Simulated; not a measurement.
# Neighbours in Pb₃SO₆, shell by shell

Pb₃SO₆ in the triclinic space group P1̄, with a = 5.803 Å, b = 7.275 Å, c = 8.102 Å, α = 102.2°, β = 91.0° and γ = 92.3°. The picture shows the structure after relaxing cell and atoms with r²SCAN.

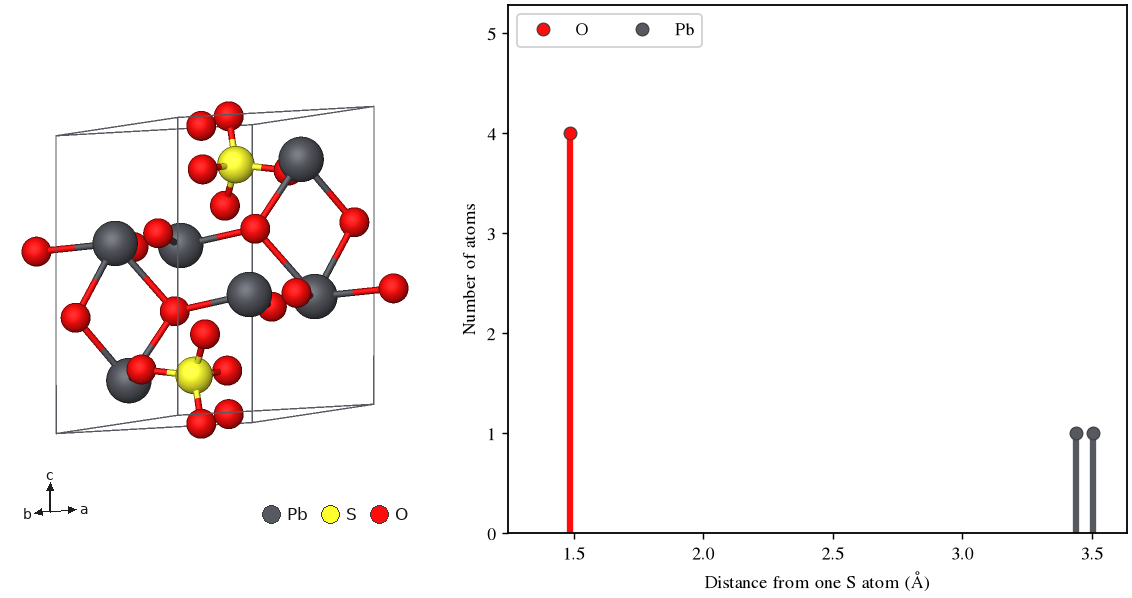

Counting outward from one S, the atoms come in shells: 4 O at 1.49 Å, 1 Pb at 3.44 Å and 1 Pb at 3.51 Å. These are the distances at which a pair distribution function of the crystal peaks.

| distance (Å) | element | atoms |
| --- | --- | --- |
| 1.487 | O | 4 |
| 3.440 | Pb | 1 |
| 3.506 | Pb | 1 |

Whether Pb₃SO₆ takes this structure at room conditions isn't tested here.

The run (cell relaxation, r2SCAN, Pb3SO6, 20 atoms, k-mesh 5×4×4, cutoff 500 eV) took 6.6 min on 4 threads of AMD EPYC 7R43 (Zen 3), shared host.
